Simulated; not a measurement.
# Counting the atoms in a cell of CsPbF₃

CsPbF₃ in the cubic space group Pm3̄m, a = 4.731 Å. Cell and atoms were relaxed with LDA.

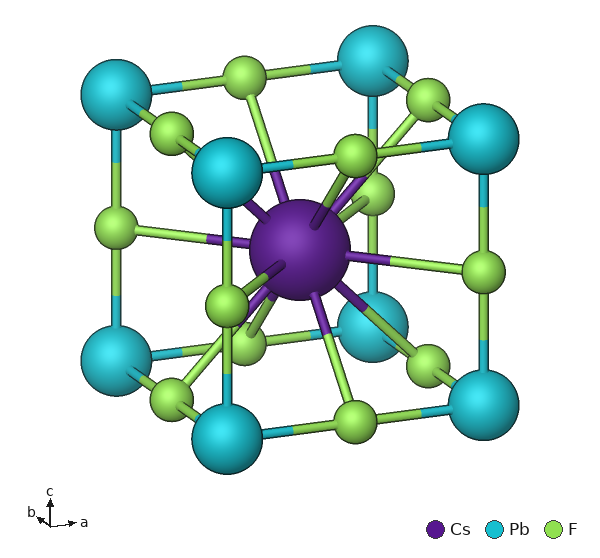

An atom on a face belongs half to this cell, one on an edge a quarter and one at a corner an eighth, since the neighbouring cells share it. That gives:

| element | place | drawn | share of each | atoms |
| --- | --- | --- | --- | --- |
| Cs | inside | 1 | 1 | 1 |
| Pb | at a corner | 8 | 1/8 | 1 |
| F | on an edge | 12 | 1/4 | 3 |

So the cell holds 1 Cs, 1 Pb and 3 F, which is one formula unit of CsPbF₃.

Its volume is 105.87 Å³ and the atoms in it weigh 397.10 u, so the density is 397.10 × 1.6605 / 105.87 = 6.23 g/cm³.

Measured cost: 7 s on 3 threads of Intel Xeon at 2.30GHz, shared host (cell relaxation, LDA, CsPbF3, 5 atoms, k-mesh 4×4×4, cutoff 420 eV).
